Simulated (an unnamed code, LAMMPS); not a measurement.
**Molecular dynamics of glassy 77SiO2-6SrO-3MgO-10CaO-3Fe2O3 (mol %) (89 atoms)**

Aim: follow glassy 77SiO2-6SrO-3MgO-10CaO-3Fe2O3 (mol %) (89 atoms) for a short time with forces from DFT, then look at structure and electrons in the last frame.

Main program and level: unnamed code; Kohn-Sham DFT, PBE, PAW (set soft_2), plane waves.

## Step 1: The starting structure

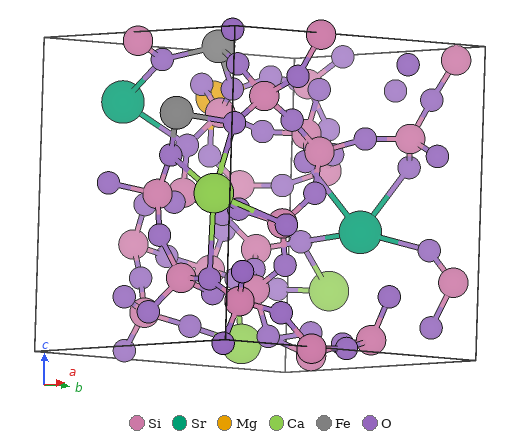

The starting structure, seen slightly off an axis (silicon pink, strontium teal, magnesium orange, calcium green, iron grey, oxygen purple). Bonds to atoms that aren't drawn are left out. Some periodic images of atoms are drawn too.

The cell holds 89 atoms: 24 Si, 2 Sr, 1 Mg, 3 Ca, 2 Fe and 57 O. Its edges and angles: a = 10.523 Å, b = 10.523 Å, c = 10.523 Å, α = 90.0°, β = 90.0°, γ = 90.0°. 89 atoms (24 Si, 2 Sr, 1 Mg, 3 Ca, 2 Fe, 57 O) placed at random at 2.58 g/cm³, melted at 4000 K for 10 ps at fixed volume with the Morse and Coulomb pair potential with partial charges (Pedone, Malavasi, Menziani, Cormack and Segre, J. Phys. Chem. B 110, 11780 (2006)). Quenched from 4000 K to 300 K at 100 K/ps and fixed volume, held 10 ps at zero pressure, then minimised at fixed cell.

What the set-up can't give: The quench rate of 100 K/ps far exceeds what a furnace or splat quench reaches, so expect more defects and frozen-in strain than in a real sample. The network of bonds at the start is that of the classical potential that made the cell, and needn't be the one that DFT or experiment would give. Without a Hubbard term or exact exchange, open shells on Fe are likely too delocalised. Sampling is at Γ alone, for a cell whose shortest periodic width is 11 Å.

## Step 2: How the cell was made

A classical potential supplies the starting structure, since it reaches far longer times than DFT.

This step: classical MD, Morse and Coulomb pair potential with partial charges (Pedone, Malavasi, Menziani, Cormack and Segre, J. Phys. Chem. B 110, 11780 (2006)) (LAMMPS 22 Jul 2025 - Update 4).

Contents of in.lmp:

```
# melt-quench of Si24Sr2Mg1Ca3Fe2O57
units metal
atom_style charge
boundary p p p
region box block 0 10.9068 0 10.9068 0 10.9068
create_box 6 box
mass 1 28.0850   # Si
mass 2 87.6200   # Sr
mass 3 24.3050   # Mg
mass 4 40.0780   # Ca
mass 5 55.8450   # Fe
mass 6 15.9990   # O
create_atoms 1 random 24 816044 NULL overlap 1.5 maxtry 2000
create_atoms 2 random 2 816051 NULL overlap 1.5 maxtry 2000
create_atoms 3 random 1 816058 NULL overlap 1.5 maxtry 2000
create_atoms 4 random 3 816065 NULL overlap 1.5 maxtry 2000
create_atoms 5 random 2 816072 NULL overlap 1.5 maxtry 2000
create_atoms 6 random 57 816079 NULL overlap 1.5 maxtry 2000
pair_style hybrid/overlay pedone 5.5 coul/long 8.0
pair_coeff * * coul/long
pair_coeff 1 6 pedone 0.340554 2.006700 2.100000 1   # Si-O
pair_coeff 2 6 pedone 0.019623 1.886000 3.328330 3   # Sr-O
pair_coeff 3 6 pedone 0.038908 2.281000 2.586153 5   # Mg-O
pair_coeff 4 6 pedone 0.030211 2.241334 2.923245 5   # Ca-O
pair_coeff 5 6 pedone 0.418981 1.620376 2.382183 2   # Fe-O
pair_coeff 6 6 pedone 0.042395 1.379316 3.618701 22   # O-O
set type 1 charge 2.4
set type 2 charge 1.2
set type 3 charge 1.2
set type 4 charge 1.2
set type 5 charge 1.8
set type 6 charge -1.2
kspace_style pppm 1.0e-4
neigh_modify delay 0 every 1 check yes
# [... 22 lines left out ...]
thermo 1666
fix md all npt temp 300 300 0.2 iso 0 0 2
run 5000 post no
unfix md
thermo 100
min_style cg
minimize 0 1e-3 2000 20000
write_dump all custom glass.dump id type xs ys zs modify sort id
```

Command:

```console
> lmp -in in.lmp -log none -nocite
```

Numbers of over 12 decimals in the logs are rounded to 6 here.

The log of the run:

```text
LAMMPS (22 Jul 2025 - Update 4)
Created orthogonal box = (0 0 0) to (10.9068 10.9068 10.9068)
Created 24 atoms
Created 2 atoms
Created 1 atoms
Created 3 atoms
Created 2 atoms
Created 57 atoms
PPPM initialization ...
  G vector (1/distance) = 0.38237873
  grid = 12 12 12
  estimated relative force accuracy = 5.9791989e-05
   Step          Time           Temp          PotEng         Press         Density
         0   0              0             -3.7456185      508107.59      2.5820237
        93   0.186          0             -15.921989     -21908.367      2.5820237
Minimization stats:
  Stopping criterion = energy tolerance
  Energy initial, next-to-last, final =
     -3.74561848445956  -15.9204856691628  -15.9219890955767
  Force two-norm initial, final = 269.74363 2.280456
  Iterations, force evaluations = 93 121
   Step          Time           Temp          PotEng         Press         Density
         0   0              4000          -15.921989      15548.75       2.5820237
       500   1              2031.1669     -15.726393      32.73881       2.5820237
      1000   2              1940.934      -15.702104      9035.6496      2.5820237
[... 3 lines left out ...]
      2499   4.998          3777.8719     -15.369279      21085.928      2.5820237
      3332   6.664          3759.5077     -15.382088     -17265.207      2.5820237
      4165   8.33           4134.1027     -15.436004      8123.7263      2.5820237
      4998   9.996          3981.6387     -15.383707      15413.134      2.5820237
      5831   11.662         4376.0665     -15.410311      5672.3841      2.5820237
[... 1 line left out ...]
   Step          Time           Temp          PotEng         Press         Density
[... 12 lines left out ...]
   Step          Time           Temp          PotEng         Press         Density
[... 3 lines left out ...]
     28322   56.644         319.28358     -16.030571      3260.3937      2.8893852
     29500   59             265.34253     -16.025873      12417.517      2.8752147
   Step          Time           Temp          PotEng         Press         Density
     29500   59             265.34253     -16.025878      12413.058      2.8752147
     29519   59.038         265.34253     -16.067304     -3710.8003      2.8752147
Minimization stats:
  Stopping criterion = linesearch alpha is zero
  Energy initial, next-to-last, final =
     -16.0258778283611  -16.0673039961761  -16.0673039961761
  Force two-norm initial, final = 13.939767 0.36962297
  Iterations, force evaluations = 19 71
```

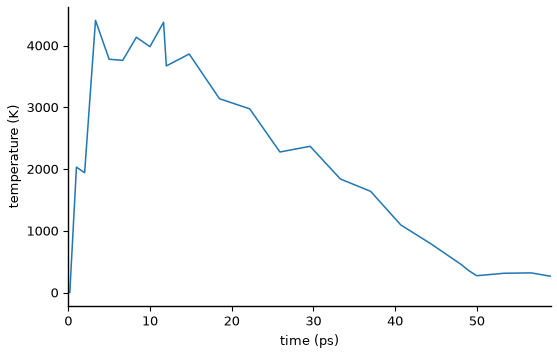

Temperature against time.

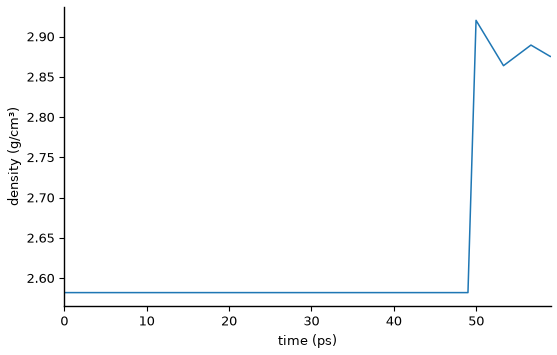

Density against time.

## Step 3: Single point at the start

A single point comes first, to see the forces before anything moves.

Contents of input.yaml:

```yaml
crystal:
  lattice:
    - [10.5227, 0.0, 0.0]
    - [0.0, 10.5227, 0.0]
    - [0.0, 0.0, 10.5227]
  atoms:
    - { symbol: Si, position: [0.72651, 0.55933, 0.64587] }
    - { symbol: Si, position: [0.95708, 0.93359, 0.24512] }
    - { symbol: Si, position: [0.20732, 0.89777, 0.9034] }
    - { symbol: Si, position: [0.31767, 0.89981, 0.62277] }
    - { symbol: Si, position: [0.8529, 0.16306, 0.139] }
    - { symbol: Si, position: [0.30904, 0.47608, 0.78032] }
    - { symbol: Si, position: [0.48633, 0.6878, 0.71961] }
    - { symbol: Si, position: [0.07244, 0.74152, 0.57569] }
    - { symbol: Si, position: [0.21712, 0.26819, 0.13315] }
    - { symbol: Si, position: [0.44801, 0.13037, 0.49359] }
    - { symbol: Si, position: [0.91294, 0.95143, 0.95647] }
    - { symbol: Si, position: [0.59293, 0.65196, 0.00652] }
    - { symbol: Si, position: [0.83322, 0.83844, 0.70132] }
    - { symbol: Si, position: [0.56108, 0.44364, 0.20506] }
    - { symbol: Si, position: [0.75708, 0.39719, 0.40569] }
    - { symbol: Si, position: [0.56984, 0.1424, 0.22234] }
    - { symbol: Si, position: [0.05752, 0.64481, 0.29996] }
    - { symbol: Si, position: [0.97398, 0.36374, 0.99657] }
    - { symbol: Si, position: [0.89634, 0.65901, 0.04609] }
    - { symbol: Si, position: [0.26824, 0.36798, 0.51992] }
    - { symbol: Si, position: [0.03577, 0.35346, 0.36287] }
    - { symbol: Si, position: [0.76619, 0.30286, 0.80503] }
    - { symbol: Si, position: [0.45032, 0.03253, 0.97474] }
    - { symbol: Si, position: [0.34776, 0.60625, 0.35302] }
    - { symbol: Sr, position: [0.64313, 0.79538, 0.40829] }
    - { symbol: Sr, position: [0.17237, 0.19092, 0.80077] }
    - { symbol: Mg, position: [0.07412, 0.6236, 0.84609] }
    - { symbol: Ca, position: [0.3127, 0.92786, 0.24231] }
    - { symbol: Ca, position: [0.77891, 0.10386, 0.48192] }
    - { symbol: Ca, position: [0.29835, 0.59673, 0.05259] }
    - { symbol: Fe, position: [0.49049, 0.32322, 0.97488], spin: -5.0 }
    - { symbol: Fe, position: [0.64765, 0.04526, 0.73882], spin: 5.0 }
    - { symbol: O, position: [0.94509, 0.7361, 0.92683] }
    - { symbol: O, position: [0.96519, 0.67412, 0.18258] }
    - { symbol: O, position: [0.0685, 0.96636, 0.9249] }
    - { symbol: O, position: [0.4074, 0.73811, 0.38302] }
    - { symbol: O, position: [0.44602, 0.82485, 0.66522] }
    - { symbol: O, position: [0.29913, 0.50536, 0.45932] }
    - { symbol: O, position: [0.01881, 0.50079, 0.33556] }
    - { symbol: O, position: [0.51958, 0.05392, 0.11038] }
    - { symbol: O, position: [0.25421, 0.9509, 0.75973] }
    - { symbol: O, position: [0.8286, 0.92312, 0.8308] }
    - { symbol: O, position: [0.20438, 0.75176, 0.91658] }
    - { symbol: O, position: [0.43208, 0.42785, 0.84824] }
    - { symbol: O, position: [0.27437, 0.3754, 0.67114] }
    - { symbol: O, position: [0.65755, 0.29648, 0.44838] }
    - { symbol: O, position: [0.88924, 0.31312, 0.39029] }
    - { symbol: O, position: [0.89538, 0.89724, 0.10127] }
    - { symbol: O, position: [0.3429, 0.01359, 0.5249] }
    - { symbol: O, position: [0.74251, 0.66263, 0.0398] }
    - { symbol: O, position: [0.53492, 0.11274, 0.61327] }
    - { symbol: O, position: [0.09612, 0.88644, 0.25304] }
    - { symbol: O, position: [0.55199, 0.98729, 0.87466] }
    - { symbol: O, position: [0.58178, 0.61428, 0.62391] }
    - { symbol: O, position: [0.49319, 0.72373, 0.0889] }
    - { symbol: O, position: [0.88337, 0.30754, 0.11044] }
    - { symbol: O, position: [0.55754, 0.67914, 0.85829] }
    - { symbol: O, position: [0.27654, 0.14047, 0.17312] }
    - { symbol: O, position: [0.21492, 0.63064, 0.26564] }
    - { symbol: O, position: [0.72822, 0.91711, 0.61925] }
    - { symbol: O, position: [0.56659, 0.49881, 0.05994] }
    - { symbol: O, position: [0.86222, 0.09587, 0.9999] }
    - { symbol: O, position: [0.1289, 0.31553, 0.2496] }
    - { symbol: O, position: [0.32337, 0.94674, 0.98922] }
    - { symbol: O, position: [0.54221, 0.29088, 0.18336] }
    - { symbol: O, position: [0.321, 0.37193, 0.09319] }
    - { symbol: O, position: [0.36712, 0.25886, 0.4789] }
    - { symbol: O, position: [0.06945, 0.62074, 0.6614] }
    - { symbol: O, position: [0.79224, 0.69052, 0.69286] }
    - { symbol: O, position: [0.77386, 0.51008, 0.50874] }
    - { symbol: O, position: [0.10383, 0.27862, 0.01719] }
    - { symbol: O, position: [0.12462, 0.32749, 0.48482] }
    - { symbol: O, position: [0.20964, 0.80788, 0.57444] }
    - { symbol: O, position: [0.73448, 0.44051, 0.73847] }
    - { symbol: O, position: [0.65934, 0.27393, 0.90942] }
    - { symbol: O, position: [0.35652, 0.61076, 0.72776] }
    - { symbol: O, position: [0.45375, 0.51984, 0.27873] }
    - { symbol: O, position: [0.95922, 0.51432, 0.0078] }
    - { symbol: O, position: [0.1955, 0.48521, 0.87553] }
    - { symbol: O, position: [0.69362, 0.46094, 0.27914] }
    - { symbol: O, position: [0.77135, 0.18329, 0.71173] }
    - { symbol: O, position: [0.90933, 0.3259, 0.86372] }
    - { symbol: O, position: [0.40048, 0.16923, 0.92603] }
    - { symbol: O, position: [0.72274, 0.1396, 0.21372] }
    - { symbol: O, position: [0.03679, 0.71192, 0.43266] }
    - { symbol: O, position: [0.97219, 0.84339, 0.6409] }
    - { symbol: O, position: [0.85146, 0.91389, 0.35006] }
    - { symbol: O, position: [0.95799, 0.09184, 0.22441] }
    - { symbol: O, position: [0.5163, 0.09165, 0.35713] }
magnetization:
  spin_polarized: true
kpoints:
  mp_grid: { grid: [1, 1, 1] }
hamiltonian:
  xc: pbe
scf:
  occupations: { method: fermi_dirac, width: 0.025 }
  lower_state_search: "off"
output:
  forces: true
```

Command:

```console
> dft run input.yaml --threads 4 --pin off --max-ram 8192MiB --backend cpu --events-out ev --progress --plain --runs-dir out
```

The log of the run:

```text
Engine: dft, aarch64-unknown-linux-gnu
Pseudopotentials: kind: paw
Pseudopotential: Si, paw, valence charge 4, recommended cutoff 420 eV (normal), Si.paw
Pseudopotential: Sr, paw, valence charge 10, recommended cutoff 420 eV (normal), Sr.paw
Pseudopotential: Mg, paw, valence charge 10, recommended cutoff 420 eV (normal), Mg.paw
Pseudopotential: Ca, paw, valence charge 10, recommended cutoff 420 eV (normal), Ca.paw
Pseudopotential: Fe, paw, valence charge 16, recommended cutoff 420 eV (normal), Fe.paw
Pseudopotential: O, paw, valence charge 6, recommended cutoff 420 eV (normal), O.paw
[... 5 lines on functional and potentials left out ...]
Crystal: 89 atoms, lattice volume = 1165.149 Å³
Basis set: ecut = 420 eV, 22887 PW (Γ), exchange–correlation on 144×144×144 points (8 copies of the dense FFT grid, shifted against one another)
Bands: 359, of which v1, the nominal top of the filled ones, is band 265 counted from 1 (264 counted from 0)
Symmetry: 1 space group operations
Space group: P1 (ITA 1), of the structure as read, at distance tolerance 1.1e-4 Å
Magnetic group: BNS 1.1 (UNI 1), of the structure as read, at distance tolerance 1.1e-4 Å
k-points: 1
[... 13 lines on functional and potentials left out ...]
Initial density: superposition of atomic densities (chi_scale 0.1, normalization cell, long waves kept (reshape's long-wave potential 0.71 eV rms))
Starting moments: Σ|m| = 10 μB on 2 of 89 sites
Starting magnetic order: compensated ferrimagnet; no operation exchanges its spin sublattices
Initial wavefunctions: pseudopotential atomic-orbital guess
Functional: x = pbe(κ = 0.804, μ = 0.219515), c = pbe(β = 0.066725)
SCF iter   1: F=—  HF=-71192.560064 eV  |F-HF|=—  |Δ(HF+E_count)|=         —  Δρ=1.28e-1 (↑1.28e-1 ↓1.28e-1)  dr2=8.05e2  dr2_m=6.37e1  M=-0.165 μB ∫|m|=0.962 μB  β_m=0.30  ethr=3.10e-3  ⟨swp⟩=7.0  Hψ=3417  notcnv=0  defer=149
preconditioner: auto → Kerker (q_TF=auto, 2.393 Å⁻¹)  [metal: Δε(μ)=0.028 eV  Ē_g=14.847 eV  σ=0.025 eV  W_gap=0.27  n_scr=256 (ndim 8)  ℏωp=23.8 eV  f_vac=0.043  D(μ)=44.35/eV (n_scr^D=364)]
spin=Collinear: Kerker preconditioning applied to the charge; magnetization (m = ρ↑ − ρ↓) channel mixes plain (no charge-response kernel on spin).
SCF iter   2: F=—  HF=-71157.152121 eV  |F-HF|=—  |Δ(HF+E_count)|=    3.54e1  Δρ=1.24e-1 (↑8.27e-2 ↓1.24e-1)  dr2=6.23e2  dr2_m=1.65e1  M=2.328 μB ∫|m|=4.091 μB  β_m=0.30  ethr=3.10e-3  ⟨swp⟩=10.5  Hψ=3251  notcnv=0  defer=163
preconditioner: auto → Resta (q_TF=auto, 2.393 Å⁻¹)  ε∞=3.6  [insulator: Δε(μ)=0.067 eV  Ē_g=14.839 eV  σ=0.025 eV  W_gap=0.58  n_scr=256 (ndim 8)  ℏωp=23.8 eV  f_vac=0.042  D(μ)=29.00/eV (n_scr^D=178)  ε∞_Penn≈3.6]
[...]
SCF iter  21: F=—  HF=-71113.789733 eV  |F-HF|=—  |Δ(HF+E_count)|=   1.96e-3  Δρ=1.09e-5 (↑1.09e-5 ↓1.01e-5)  dr2=4.69e-6  dr2_m=1.82e-7  M=-0.000 μB ∫|m|=9.964 μB  β_m=0.71  ethr=1.22e-8  ⟨swp⟩=2.0  Hψ=1068  notcnv=0  defer=175
SCF iter  22: F=—  HF=-71113.789735 eV  |F-HF|=—  |Δ(HF+E_count)|=   1.18e-6  Δρ=6.77e-6 (↑6.77e-6 ↓5.14e-6)  dr2=1.52e-6  dr2_m=5.55e-8  M=-0.000 μB ∫|m|=9.964 μB  β_m=0.74  ethr=8.85e-10  ⟨swp⟩=2.0  Hψ=1068  notcnv=0  defer=175
SCF iter  23: F=—  HF=-71113.789735 eV  |F-HF|=—  |Δ(HF+E_count)|=   8.69e-8  Δρ=3.34e-6 (↑3.34e-6 ↓3.03e-6)  dr2=4.13e-7  dr2_m=1.22e-8  M=-0.000 μB ∫|m|=9.964 μB  β_m=0.73  ethr=2.87e-10  ⟨swp⟩=2.0  Hψ=1038  notcnv=0  defer=175
SCF iter  24: F=-71113.789735 eV  HF=-71113.789735 eV  |F-HF|=6.27e-8  |Δ(HF+E_count)|=   1.53e-8  Δρ=1.58e-6 (↑1.58e-6 ↓1.49e-6)  dr2=9.28e-8  dr2_m=6.07e-9  M=-0.000 μB ∫|m|=9.964 μB  ethr=1.89e-11  ⟨swp⟩=2.5  Hψ=2363  notcnv=0
SCF 1 converged in 24 iterations: F = -71113.789735 eV  dr2 = 9.28e-8
[...]
SCF converged after 24 iterations
Magnetization: -0.0000 μB (265.0000 up, 265.0000 down)
Absolute magnetization: 9.9656 μB (∫|ρ↑−ρ↓|, with the PAW one-centre terms)
Spin contamination: 4.9937 ħ² per cell (⟨S²⟩ above its minimum at these occupations)
Per-site moments (μB) at R_I (Å): [(-3.835016643767606e-5, 0.654792), (3.877239469784972e-5, 0.638203), (2.3587000691168666e-5, 0.636478), (2.1479164792709286e-5, 0.650475), (-3.949587725403454e-6, 0.652805), [...]
Free energy (F): -71113.789735 eV
Harris-Foulkes:  -71113.789735 eV  (|F-HF|=6.27e-8)
Internal energy: -71113.789719 eV  (E = F + TS)
E sigma→0 (E₀):  -71113.789727 eV
Entropy (-TS):   -0.000015 eV (-0.000 meV/atom)
Fermi energy:    5.435178 eV
--- Per-component energies (eV) ---
  E_band       = -3325.395994
  E_kinetic    = 13336.037063
  E_local      = -42969.101699  (includes V_loc(G=0)·N_el)
  E_nonlocal   = 4467.063073
  E_hartree    = 16313.703023
  E_xc         = -6598.831342
  E_vxc        = -7728.074143  (∫ρ·V_xc dr)
  E_paw        = -32364.256598  (= ΣΔE_a)
  E_vpaw       = -3058.868112  (= ΣTr[D̂ρ^β])
  E_aug_tail   = 0.147784  (compensation charges beyond the density's cutoff)
  E_ewald      = -23298.551024
  E_smearing   = -0.000015  (= −TS)
  E_closure    = -0.000000  (closes the sum)
  Σ components = -71113.789735   (vs F -71113.789735, Δ=0.00e0)
--- Forces (eV/Å), atoms counted from 1 ---
  atom   1  Si    -0.15232701    -0.05307995     0.14252757
  atom   2  Si    -1.08731997     1.64216852    -1.97148346
  atom   3  Si    -0.62907436    -0.08162637    -1.34903925
  atom   4  Si    -0.82654271    -0.61232081     1.94091041
  atom   5  Si     1.31989345    -1.67947261    -1.14660667
  atom   6  Si     0.59818480     1.02523055     0.11810968
  atom   7  Si     0.16915137    -1.12732752     1.47958774
  atom   8  Si    -0.42773688    -0.52701205     1.26006761
[...]
atom  13  Si     0.42354783    -0.75917718    -0.22215987
  atom  14  Si     0.45353008    -0.12415112     0.28340142
[...]
atom  88  O      0.68997192     0.76699838     1.06334791
  atom  89  O     -0.17891030    -1.20128245     0.37411474
  max |Σ_I F_I| component: 2.47e-5 eV/Å
```

Wall time 46 s (4 threads of Arm Neoverse V2, shared host); peak memory 2.5 GiB; 2.8 min of CPU time.

Read from the output:

* free energy: -71113.7897 eV
* free energy per atom: -799.0313 eV/atom
* SCF cycles: 24
* r.m.s. force component: 0.9298 eV/Å
* longest force: 3.166 eV/Å
* Fermi energy: 5.435 eV
* absolute moment: 9.966 μB

The r.m.s. force component of 0.93 eV/Å sets the starting point.

Length of the force by element:

```
element  coordination  atoms  mean length of the force (eV/Å)  spread  least   most
     Ca           all      3                             1.06   0.398  0.639   1.60
     Fe           all      2                             0.98   0.127  0.853   1.11
     Mg           all      1                            0.856       0  0.856  0.856
      O           all     57                             1.52   0.629  0.351   3.17
     Si           all     24                             1.54   0.712  0.215   2.79
     Sr           all      2                            0.744   0.155  0.589  0.899
```

(Part 1 of 3 ends here.)

[Logs are printed without paths, hosts, clocks, repeated set-up lines and the standing remarks that a program may print on its own settings, such as how far it seeks lower states.]

[Hosts, paths, dates, database ids (printed as entryN), source tags and the programs' standing remarks are cut or masked in the printed files.]
